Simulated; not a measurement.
# Electron bands of MoTe₂

MoTe₂, hexagonal, space group P6̄m2 (No. 187), a = 3.467 Å and c = 17.520 Å. These bands were computed with LDA (a plane-wave cutoff of 420 eV and 9 × 9 × 2 k-points). Dots are the computed points. Zero is the top of the valence band.

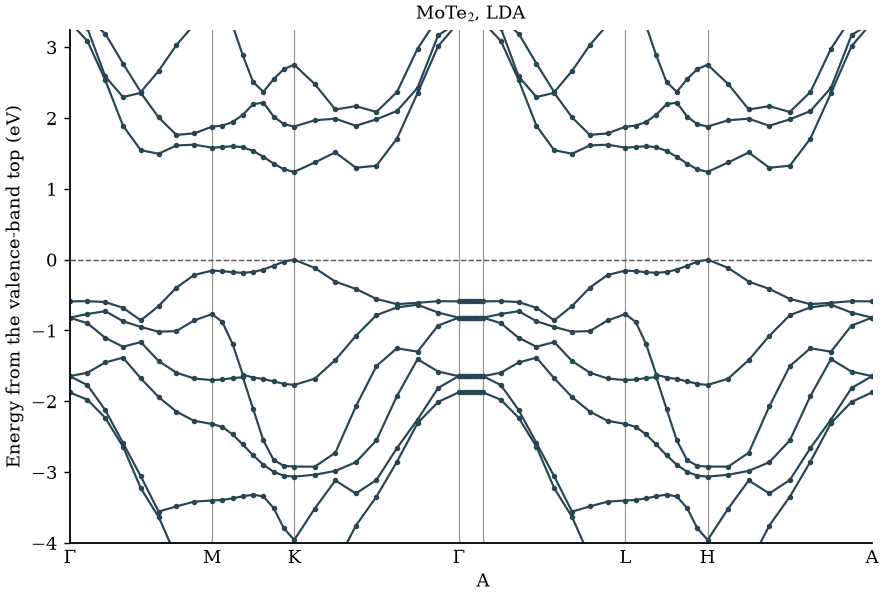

Both band edges lie at K and H on this path. The gap is 1.24 eV and direct on this path, to within 0.01 eV. Gaps from LDA tend to fall short of measured ones, often by a third or more. No spin–orbit coupling is included, which for Te changes the bands noticeably.

| point | highest filled (eV) | lowest empty (eV) | difference (eV) |
| --- | --- | --- | --- |
| Γ | −0.59 | 3.35 | 3.94 |
| M | −0.15 | 1.58 | 1.74 |
| K | 0.00 | 1.24 | 1.24 |
| A | −0.59 | 3.35 | 3.94 |
| L | −0.15 | 1.58 | 1.74 |
| H | 0.00 | 1.24 | 1.24 |

Some of these levels lie outside the frame of the plot.

Wall times of the underlying runs (LDA, Te2Mo, 3 atoms, k-mesh 9×9×2, cutoff 420 eV), all on 2 threads of Arm Neoverse V2, shared host:

| run | dense mesh | wall time |
| --- | --- | --- |
| cell relaxation | – | 22 s |
| SCF, dense-mesh levels and bands, from a saved state | 24×24×4 | 54 s |
